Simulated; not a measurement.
# In2O3 (R-3c): Bi_In, q = +1

Wanted: the geometry of Bi_In at charge +1 in In2O3 (R-3c), and the states that it brings. We take a cell of 80 host atoms with 1 In taken out and 1 Bi put in.

Main program and level: unnamed code; plane-wave PAW DFT, r2SCAN; relaxation and single points of a defect supercell at fixed charge in a uniform background.

**1. The structure**

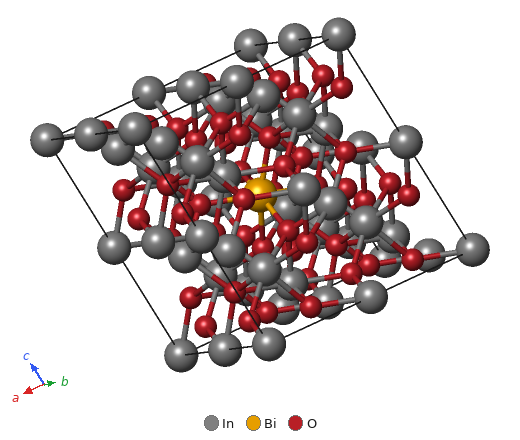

Start, viewed slightly off an axis; indium grey, bismuth orange, oxygen red. Bonds to atoms that aren't drawn are left out. Some periodic images of atoms are drawn too.

The cell holds 80 atoms: 31 In, 1 Bi and 48 O. Cell: a = 11.607 Å, b = 11.607 Å, c = 11.607 Å, α = 56.7°, β = 56.7°, γ = 56.7°. It derives from In2O3 (space group R-3c). Nearest the centre at fractional (0.429, 0.429, 0.429): Bi2 at 0.00 Å, O50 at 2.13 Å, O28 at 2.13 Å, O19 at 2.13 Å, O27 at 2.26 Å, O16 at 2.26 Å, O45 at 2.26 Å, In1 at 3.12 Å. The cell carries charge +1.

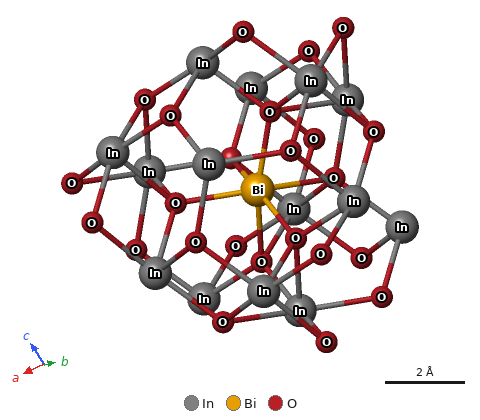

The atoms within 5 Å of the centre.

The host's dielectric constants go in as inputs: (5.22, 5.22, 4.98) for the electrons alone, (12.14, 12.14, 15.15) with the ions, computed on the host (DFPT, PBEsol, on the r2SCAN cell), and a cell off the functional's own equilibrium shifts the ionic part.

The cell's shortest repeat is 11.0 Å.

The run is spin-polarised, with the moment locked to 1 μB.

**2. Relaxing the atoms, r2SCAN**

Random displacements of about 0.05 Å break the site symmetry at the start, so that the relaxation can reach a distorted minimum if there is one. Forces are taken at one point at (¼, ¼, ¼). The cell holds 1 electron fewer than the neutral one, with a uniform background that keeps it neutral on the whole. The electron count is odd, so at least one spin is unpaired; this run locks the moment at 1 μB.

Input file qp1_M1.relax/input.yaml:

```yaml
crystal:
  lattice:
    - [5.50869548, 3.18044685, 9.70899349]
    - [-5.50869548, 3.18044685, 9.70899349]
    - [0.0, -6.36089361, 9.70899352]
  atoms:
    - { symbol: In, position: [0.32146711, 0.32146711, 0.32146711] }
    - { symbol: Bi, position: [0.42853289, 0.42853289, 0.42853289] }
    - { symbol: In, position: [0.17853289, 0.17853289, 0.17853289] }
    - { symbol: In, position: [0.07146711, 0.07146711, 0.07146711] }
    - { symbol: O, position: [0.02329444, 0.375, 0.22670556] }
    - { symbol: O, position: [0.375, 0.22670556, 0.02329444] }
    - { symbol: O, position: [0.22670556, 0.02329444, 0.375] }
    - { symbol: O, position: [0.47670556, 0.125, 0.27329444] }
    - { symbol: O, position: [0.27329444, 0.47670556, 0.125] }
    - { symbol: O, position: [0.125, 0.27329444, 0.47670556] }
    - { symbol: In, position: [0.32146711, 0.32146711, 0.82146711] }
    - { symbol: In, position: [0.42853289, 0.42853289, 0.92853289] }
    - { symbol: In, position: [0.17853289, 0.17853289, 0.67853289] }
    - { symbol: In, position: [0.07146711, 0.07146711, 0.57146711] }
    - { symbol: O, position: [0.02329444, 0.375, 0.72670556] }
    - { symbol: O, position: [0.375, 0.22670556, 0.52329444] }
    - { symbol: O, position: [0.22670556, 0.02329444, 0.875] }
    - { symbol: O, position: [0.47670556, 0.125, 0.77329444] }
    - { symbol: O, position: [0.27329444, 0.47670556, 0.625] }
    - { symbol: O, position: [0.125, 0.27329444, 0.97670556] }
    - { symbol: In, position: [0.32146711, 0.82146711, 0.32146711] }
    - { symbol: In, position: [0.42853289, 0.92853289, 0.42853289] }
    - { symbol: In, position: [0.17853289, 0.67853289, 0.17853289] }
    - { symbol: In, position: [0.07146711, 0.57146711, 0.07146711] }
    - { symbol: O, position: [0.02329444, 0.875, 0.22670556] }
    - { symbol: O, position: [0.375, 0.72670556, 0.02329444] }
    - { symbol: O, position: [0.22670556, 0.52329444, 0.375] }
    - { symbol: O, position: [0.47670556, 0.625, 0.27329444] }
    - { symbol: O, position: [0.27329444, 0.97670556, 0.125] }
    - { symbol: O, position: [0.125, 0.77329444, 0.47670556] }
    - { symbol: In, position: [0.32146711, 0.82146711, 0.82146711] }
    - { symbol: In, position: [0.42853289, 0.92853289, 0.92853289] }
    - { symbol: In, position: [0.17853289, 0.67853289, 0.67853289] }
    - { symbol: In, position: [0.07146711, 0.57146711, 0.57146711] }
    - { symbol: O, position: [0.02329444, 0.875, 0.72670556] }
    - { symbol: O, position: [0.375, 0.72670556, 0.52329444] }
    - { symbol: O, position: [0.22670556, 0.52329444, 0.875] }
    - { symbol: O, position: [0.47670556, 0.625, 0.77329444] }
    - { symbol: O, position: [0.27329444, 0.97670556, 0.625] }
    - { symbol: O, position: [0.125, 0.77329444, 0.97670556] }
    - { symbol: In, position: [0.82146711, 0.32146711, 0.32146711] }
    - { symbol: In, position: [0.92853289, 0.42853289, 0.42853289] }
    - { symbol: In, position: [0.67853289, 0.17853289, 0.17853289] }
    - { symbol: In, position: [0.57146711, 0.07146711, 0.07146711] }
    - { symbol: O, position: [0.52329444, 0.375, 0.22670556] }
    - { symbol: O, position: [0.875, 0.22670556, 0.02329444] }
    - { symbol: O, position: [0.72670556, 0.02329444, 0.375] }
    - { symbol: O, position: [0.97670556, 0.125, 0.27329444] }
    - { symbol: O, position: [0.77329444, 0.47670556, 0.125] }
    - { symbol: O, position: [0.625, 0.27329444, 0.47670556] }
    - { symbol: In, position: [0.82146711, 0.32146711, 0.82146711] }
    - { symbol: In, position: [0.92853289, 0.42853289, 0.92853289] }
    - { symbol: In, position: [0.67853289, 0.17853289, 0.67853289] }
    - { symbol: In, position: [0.57146711, 0.07146711, 0.57146711] }
    - { symbol: O, position: [0.52329444, 0.375, 0.72670556] }
    - { symbol: O, position: [0.875, 0.22670556, 0.52329444] }
    - { symbol: O, position: [0.72670556, 0.02329444, 0.875] }
    - { symbol: O, position: [0.97670556, 0.125, 0.77329444] }
    - { symbol: O, position: [0.77329444, 0.47670556, 0.625] }
    - { symbol: O, position: [0.625, 0.27329444, 0.97670556] }
    - { symbol: In, position: [0.82146711, 0.82146711, 0.32146711] }
    - { symbol: In, position: [0.92853289, 0.92853289, 0.42853289] }
    - { symbol: In, position: [0.67853289, 0.67853289, 0.17853289] }
    - { symbol: In, position: [0.57146711, 0.57146711, 0.07146711] }
    - { symbol: O, position: [0.52329444, 0.875, 0.22670556] }
    - { symbol: O, position: [0.875, 0.72670556, 0.02329444] }
    - { symbol: O, position: [0.72670556, 0.52329444, 0.375] }
    - { symbol: O, position: [0.97670556, 0.625, 0.27329444] }
    - { symbol: O, position: [0.77329444, 0.97670556, 0.125] }
    - { symbol: O, position: [0.625, 0.77329444, 0.47670556] }
    - { symbol: In, position: [0.82146711, 0.82146711, 0.82146711] }
    - { symbol: In, position: [0.92853289, 0.92853289, 0.92853289] }
    - { symbol: In, position: [0.67853289, 0.67853289, 0.67853289] }
    - { symbol: In, position: [0.57146711, 0.57146711, 0.57146711] }
    - { symbol: O, position: [0.52329444, 0.875, 0.72670556] }
    - { symbol: O, position: [0.875, 0.72670556, 0.52329444] }
    - { symbol: O, position: [0.72670556, 0.52329444, 0.875] }
    - { symbol: O, position: [0.97670556, 0.625, 0.77329444] }
    - { symbol: O, position: [0.77329444, 0.97670556, 0.625] }
    - { symbol: O, position: [0.625, 0.77329444, 0.97670556] }
  host:
    repeats: [2, 2, 2]
    atoms:
      - { symbol: In, position: [0.64293421, 0.64293421, 0.64293421] }
      - { symbol: In, position: [0.85706579, 0.85706579, 0.85706579] }
      # ... 8 more atoms of the perfect host
total_charge: 1
basis:
  ecutwfc: 500
  xc_grid: 2
hamiltonian:
  xc: r2scan
  pseudopotentials: { kind: paw, paw: { folder: soft_1 } }
kpoints:
  mp_grid: { grid: [1, 1, 1], shift: [0.25, 0.25, 0.25] }
magnetization:
  spin_polarized: true
  initial_magnetization: 1
  spin_locking: { lock_magnetization: hard }
scf:
  occupations: { method: fixed }
  max_iter: 60
output:
  forces: true
  charged_corrections:
    epsilon: [5.22, 5.22, 4.98]
    static_epsilon: [12.14, 12.14, 15.15]
    defect_position: [0.428533, 0.428533, 0.428533]
relax:
  f_tol: 0.02
  max_steps: 80
  random_displacement: { amplitude: 0.05, seed: 1094 }
checkpoint:
  write: "../qp1_M1.relax.run"
  compress: false
  write_wavefunctions: true
  write_every: 100000
```

Command:

```console
$ dft run input.yaml --threads 4 --pin off --max-ram 15073MiB --backend cpu --events-out ev --progress --plain --runs-dir out
```

Numbers of over 12 decimals in the logs are rounded to 6 here.

Output:

```text
[... repeated set-up lines and file paths are left out, and long positions are rounded to six places ...]
Warning: This run holds its total moment fixed (magnetization.spin_locking.lock_magnetization: hard) and mixes its density by anderson or broyden (scf.mixing.algorithm, typed or taken by auto). [...]
Engine: dft, aarch64-unknown-linux-gnu
Pseudopotentials: kind: paw
Pseudopotential: In, paw, valence charge 13, recommended cutoff 500 eV (meta_gga), soft_1/In.paw
Pseudopotential: Bi, paw, valence charge 15, recommended cutoff 500 eV (meta_gga), soft_1/Bi.paw
Pseudopotential: O, paw, valence charge 6, recommended cutoff 500 eV (meta_gga), soft_1/O.paw
Functional definition: r2SCAN
  parameter k0 = 0.174
  parameter k1 = 0.065
  parameter a1 = 4.9479
  exchange = r2scan_x(k0 = k0, k1 = k1, a1 = a1)
  correlation = r2scan_c
Crystal: 80 atoms, lattice volume = 1020.616 Å³
Basis set: ecut = 500 eV, 25859 PW (Γ), exchange–correlation on 180×180×180 points (8 copies of the dense FFT grid, shifted against one another)
Bands: 433, of which v1, the nominal top of the filled ones, is band 353 counted from 1 (352 counted from 0)
Symmetry: 1 space group operations
k-points: 1
Non-local potential: In, projectors of the file, l = 0: 2, l = 1: 2, l = 2: 2, l = 3: 1
Non-local potential: Bi, projectors of the file, l = 0: 2, l = 1: 2, l = 2: 2, l = 3: 1
Non-local potential: O, projectors of the file, l = 0: 2, l = 1: 2, l = 2: 1
PAW form: soft (Blöchl's): semilocal exchange-correlation on the pseudo side does not see the compensation charge
PAW frozen core: In, regenerated for the run's functional (the file was generated under x = pbe(κ = 0.804, μ = 0.219515), c = pbe(β = 0.066725))
PAW frozen core: Bi, regenerated for the run's functional (the file was generated under x = pbe(κ = 0.804, μ = 0.219515), c = pbe(β = 0.066725))
PAW frozen core: O, regenerated for the run's functional (the file was generated under x = pbe(κ = 0.804, μ = 0.219515), c = pbe(β = 0.066725))
PAW one-centre angular grid: In, 590 points (default); XC on 160 Gauss nodes
PAW one-centre angular grid: Bi, 590 points (default); XC on 160 Gauss nodes
PAW one-centre angular grid: O, 302 points (default); XC on 160 Gauss nodes
Initial density: superposition of atomic densities (chi_scale 0.1, normalization cell, long waves kept (reshape's long-wave potential 0.11 eV rms))
Starting moments: Σ|m| = 1 μB on 80 of 80 sites
Initial wavefunctions: pseudopotential atomic-orbital guess
Functional: x = r2scan, c = r2scan; τ floored in thin density (d = 2e-4 eV/Å³)
SCF iter   1: F=—  HF=-213709.014854 eV  |F-HF|=—  |Δ(HF+E_count)|=         —  Δρ=3.86e-2 (↑3.74e-2 ↓3.86e-2)  dr2=4.84e1  dr2_τ=9.65e-1  dr2_m=1.33e-2  M=1.000 μB ∫|m|=1.014 μB  β_m=1.20  ethr=3.10e-3  ⟨swp⟩=5.0  Hψ=2504  notcnv=0  defer=156
preconditioner: auto → Resta (q_TF=auto, 2.565 Å⁻¹)  ε∞=3.9  [insulator: Δε(μ)=1.291 eV  Ē_g=17.975 eV  n_scr=294 (ndim 8)  ℏωp=30.9 eV  f_vac=0.000  ε∞_Penn≈3.9]
spin=Collinear: Resta preconditioning applied to the charge; magnetization (m = ρ↑ − ρ↓) channel mixes plain (no charge-response kernel on spin).
SCF iter   2: F=—  HF=-213704.022851 eV  |F-HF|=—  |Δ(HF+E_count)|=    4.99e0  Δρ=2.64e-2 (↑2.64e-2 ↓2.63e-2)  dr2=2.17e1  dr2_τ=1.24e-1  dr2_m=1.03e-2  M=1.000 μB ∫|m|=1.068 μB  β_m=1.20  ethr=3.10e-3  ⟨swp⟩=3.0  Hψ=1639  notcnv=0  defer=157  κ⁻¹=1.0e0(r=1)
SCF iter   3: F=—  HF=-213701.335892 eV  |F-HF|=—  |Δ(HF+E_count)|=    2.69e0  Δρ=1.04e-2 (↑1.02e-2 ↓1.04e-2)  dr2=2.80e0  dr2_τ=3.72e-2  dr2_m=1.84e-3  M=1.000 μB ∫|m|=1.137 μB  β_m=1.20  ethr=3.08e-3  ⟨swp⟩=3.0  Hψ=1528  notcnv=0  defer=157  κ⁻¹=7.9e-2(r=2)
SCF iter   4: F=—  HF=-213701.037539 eV  |F-HF|=—  |Δ(HF+E_count)|=   2.98e-1  Δρ=4.51e-3 (↑4.51e-3 ↓4.49e-3)  dr2=4.64e-1  dr2_τ=1.01e-2  dr2_m=3.12e-4  M=1.000 μB ∫|m|=1.132 μB  β_m=1.20  ethr=3.98e-4  ⟨swp⟩=3.0  Hψ=1537  notcnv=0  defer=157  κ⁻¹=1.2e-2(r=3)
SCF iter   5: F=—  HF=-213701.105422 eV  |F-HF|=—  |Δ(HF+E_count)|=   6.79e-2  Δρ=1.82e-3 (↑1.82e-3 ↓1.79e-3)  dr2=9.42e-2  dr2_τ=1.47e-3  dr2_m=1.59e-4  M=1.000 μB ∫|m|=1.123 μB  β_m=1.20  ethr=6.58e-5  ⟨swp⟩=3.0  Hψ=1423  notcnv=0  defer=157  κ⁻¹=1.5e-3(r=4)
SCF iter   6: F=—  HF=-213701.150286 eV  |F-HF|=—  |Δ(HF+E_count)|=   4.49e-2  Δρ=7.67e-4 (↑7.04e-4 ↓7.67e-4)  dr2=1.42e-2  dr2_τ=1.88e-4  dr2_m=7.65e-5  M=1.000 μB ∫|m|=1.133 μB  β_m=1.20  ethr=1.34e-5  ⟨swp⟩=2.0  Hψ=1416  notcnv=0  defer=157  κ⁻¹=2.1e-4(r=5)
SCF iter   7: F=—  HF=-213701.151995 eV  |F-HF|=—  |Δ(HF+E_count)|=   1.71e-3  Δρ=3.50e-4 (↑3.50e-4 ↓3.35e-4)  dr2=3.12e-3  dr2_τ=4.75e-5  dr2_m=3.79e-5  M=1.000 μB ∫|m|=1.132 μB  β_m=1.20  ethr=2.01e-6  ⟨swp⟩=2.5  Hψ=1210  notcnv=0  defer=157  κ⁻¹=7.9e-5(r=6)
SCF iter   8: F=—  HF=-213701.152974 eV  |F-HF|=—  |Δ(HF+E_count)|=   9.79e-4  Δρ=1.34e-4 (↑1.34e-4 ↓1.32e-4)  dr2=6.15e-4  dr2_τ=8.41e-6  dr2_m=3.04e-6  M=1.000 μB ∫|m|=1.132 μB  β_m=1.20  ethr=4.43e-7  ⟨swp⟩=2.5  Hψ=1571  notcnv=0  defer=155  κ⁻¹=1.5e-5(r=7)
SCF iter   9: F=—  HF=-213701.153216 eV  |F-HF|=—  |Δ(HF+E_count)|=   2.42e-4  Δρ=5.27e-5 (↑5.04e-5 ↓5.27e-5)  dr2=8.07e-5  dr2_τ=1.54e-6  dr2_m=9.38e-7  M=1.000 μB ∫|m|=1.132 μB  β_m=1.20  ethr=8.72e-8  ⟨swp⟩=2.0  Hψ=1320  notcnv=0  defer=157  κ⁻¹=2.5e-6(r=8)
[...]
relax step   4: F+E_penalty+E_count = -213702.60545387 eV  Δ(F+E_penalty+E_count) = -5.568e-3 eV  max|allowed force component| = 4.850e-2 eV/Å  Δτ_max = 0.0110 Å  (9 SCF iters, accepted)
[...]
relax step   5: F+E_penalty+E_count = -213702.60564144 eV  Δ(F+E_penalty+E_count) = -1.876e-4 eV  max|allowed force component| = 8.320e-3 eV/Å  Δτ_max = 0.0031 Å  (7 SCF iters, accepted)
NSCF: frozen V_eff on 1 k-points
the band table was solved once a step of the walk had ended and its energy, with any forces and stress, was formed, with the checks that follow a solve (3357 applications of the Hamiltonian). They found nothing against the state; [...]
iter 1 solved again at ethr=2.73e-12 eV; its pass at ethr=3.10e-3 eV (dr2=1.93e-8 eV) is discarded
SCF iter   1: F=—  HF=-213702.605641 eV  |F-HF|=—  |Δ(HF+E_count)|=         —  Δρ=9.74e-7 (↑9.70e-7 ↓9.74e-7)  dr2=1.91e-8  dr2_τ=4.07e-10  dr2_m=1.10e-10  M=1.000 μB ∫|m|=1.142 μB  β_m=1.20  ethr=2.73e-12  ⟨swp⟩=2.0  Hψ=3051  notcnv=0
SCF iter   2: F=-213702.605641 eV  HF=-213702.605641 eV  |F-HF|=2.85e-8  |Δ(HF+E_count)|=   2.87e-8  Δρ=7.38e-7 (↑7.38e-7 ↓7.38e-7)  dr2=1.19e-8  dr2_τ=2.10e-10  dr2_m=3.53e-12  M=1.000 μB ∫|m|=1.142 μB  ethr=2.71e-12  ⟨swp⟩=2.0  Hψ=1579  notcnv=0
SCF 6 converged in 2 iterations: F = -213702.605641 eV  dr2 = 1.19e-8
NSCF: frozen V_eff on 1 k-points
the band table was solved once a step of the walk had ended and its energy, with any forces and stress, was formed, with the checks that follow a solve (2375 applications of the Hamiltonian). They found nothing against the state; [...]
SCF converged after 2 iterations
Stability not checked: this state was not tested for a lower state beside it, because the mixer in use, unlike msr1, does not test its closes by its own steps (another_mixer; see scf.mixing.algorithm and scf.lower_state_search)
Magnetization: 1.0000 μB (353.0000 up, 352.0000 down)
Absolute magnetization: 1.1366 μB (∫|ρ↑−ρ↓|, with the PAW one-centre terms)
Spin contamination: 0.0028 ħ² per cell (⟨S²⟩ above its minimum at these occupations)
Per-site moments (μB) at R_I (Å): [(9.623725387729962e-5, 0.868269), (0.095389, 0.898819), (0.000563746, 0.878464), [... 77 left out ...]
Free energy (F): -213702.605641 eV
Harris-Foulkes:  -213702.605641 eV  (|F-HF|=2.85e-8)
Internal energy: -213702.605641 eV  (E = F + TS)
E sigma→0 (E₀):  -213702.605641 eV
Fermi energy:    9.696629 (↑ 9.696629, ↓ 8.585131) eV
--- Per-component energies (eV) ---
  E_band       = -237.672064
  E_kinetic    = 15229.454824
  E_local      = -45209.715658  (includes V_loc(G=0)·N_el)
  E_nonlocal   = 13140.566706
  E_hartree    = 17783.242218
  E_xc         = -7564.954725
  E_vxc        = -7884.280163  (∫ρ·V_xc dr)
  E_paw        = -150065.837823  (= ΣΔE_a)
  E_vpaw       = -11588.089910  (= ΣTr[D̂ρ^β])
  E_aug_tail   = 0.009740  (compensation charges beyond the density's cutoff)
  E_vtau       = 507.898611  (kinetic-family band-sum trace: ∫τ·v_τ [+ j·A + Jᵃ·Aᵃ] dr)
  E_ewald      = -57044.645148
  E_core_change = 29.274225  (= ΣΔE_core)
  E_smearing   = -0.000000  (= −TS)
  E_closure    = 0.000000  (closes the sum)
  E_deformation_potential = 17.778486  (in the stress; not in F)
  Σ components = -213702.605641   (vs F -213702.605641, Δ=0.00e0)
--- Forces (eV/Å), atoms counted from 1 ---
  atom   1  In     0.00013358     0.00017995     0.00167854
  atom   2  Bi     0.00049289     0.00043527    -0.00831487
  [... 13 atoms left out ...]
  atom  16  O     -0.00026792     0.00141061     0.00102691
  [... 2 atoms left out ...]
  atom  19  O     -0.00083542    -0.00281376     0.00083068
  [... 7 atoms left out ...]
  atom  27  O      0.00143621    -0.00023119     0.00122690
  atom  28  O     -0.00207282     0.00197224     0.00053629
  [... 5 atoms left out ...]
  atom  34  In     0.00009797     0.00014843    -0.00051359
  [... 10 atoms left out ...]
  atom  45  O     -0.00147161    -0.00114527     0.00146407
  [... 4 atoms left out ...]
  atom  50  O      0.00237811     0.00064378     0.00044795
  [... 13 atoms left out ...]
  atom  64  In     0.00017574    -0.00067855    -0.00049400
  [... 16 atoms left out ...]
  max |Σ_I F_I| component: 1.03e-3 eV/Å
--- Charged-cell corrections in eV (Makov–Payne, q = +1.000 e, ε = [12.140, 12.140, 15.150]) ---
  F (periodic)     = -213702.605641  (uncorrected; the corrections below are reported, never added to it)
  E_corr1          = +0.158000  (monopole, q²α_M/2ε̄L, of the cell on which ε is isotropic)
  F Makov-Payne    = -213702.447642  (F + E_corr1; no measured alignment; for a localised charge, not one spread in a band: unchecked)
  no potential alignment in this run, which stands beside a crystal: run the host's input off dft write-host-input, and read the two finished runs by dft place-levels (neither reads a slab, a wire or a sheet, whose cell leaves a vacuum)
--- Band table (eV) ---
  k-point 0 ↑: bands = ["-13.7699", "-13.7699", "-13.5849", "-13.5215", [... 425 left out ...] "19.8055", "19.9246", "19.9662", "19.9962"]
  k-point 0 ↓: bands = ["-13.6864", "-13.6864", "-13.4677", "-13.4001", [... 425 left out ...] "19.8247", "19.9443", "19.9764", "20.0121"]
--- Relaxed structure (5 steps of the walk, 5 accepted, 0 SCFs on fresh bases) ---
  F+E_penalty+E_count = -213702.60564144 eV   max|allowed force component| = 8.320e-3 eV/Å
  atoms:
    - { symbol: In, position: [0.318731, 0.318298, 0.318878] }
    - { symbol: Bi, position: [0.428837, 0.428401, 0.428994] }
    [... 13 atoms left out ...]
    - { symbol: O, position: [0.378197, 0.224536, 0.521333] }
    [... 2 atoms left out ...]
    - { symbol: O, position: [0.267748, 0.473469, 0.631688] }
    [... 7 atoms left out ...]
    - { symbol: O, position: [0.224969, 0.520748, 0.378346] }
    - { symbol: O, position: [0.473912, 0.631097, 0.267904] }
    [... 5 atoms left out ...]
    - { symbol: In, position: [0.063814, 0.573888, 0.575024] }
    [... 10 atoms left out ...]
    - { symbol: O, position: [0.521185, 0.377758, 0.225118] }
    [... 4 atoms left out ...]
    - { symbol: O, position: [0.631542, 0.267314, 0.474056] }
    [... 13 atoms left out ...]
    - { symbol: In, position: [0.574321, 0.574441, 0.063967] }
    [... 16 atoms left out ...]
```

Elapsed: 7.7 min, on 4 threads of Arm Neoverse V2, shared host; peak memory 6.7 GiB; 30 min of CPU time.

[end of part 1 of 2]

[Logs are printed without paths, hosts, clocks, repeated set-up lines and the standing remarks that a program may print on its own settings, such as how far it seeks lower states.]

[Hosts, paths, dates, database ids (printed as entryN), source tags and the programs' standing remarks are cut or masked in the printed files.]

[A defect's name tells the site on which it was built; relaxed atoms can leave that site.]

[For some hosts the program warned that the k-mesh of the response run may be too coarse for force constants and the static dielectric constant; such warnings are not shown here.]
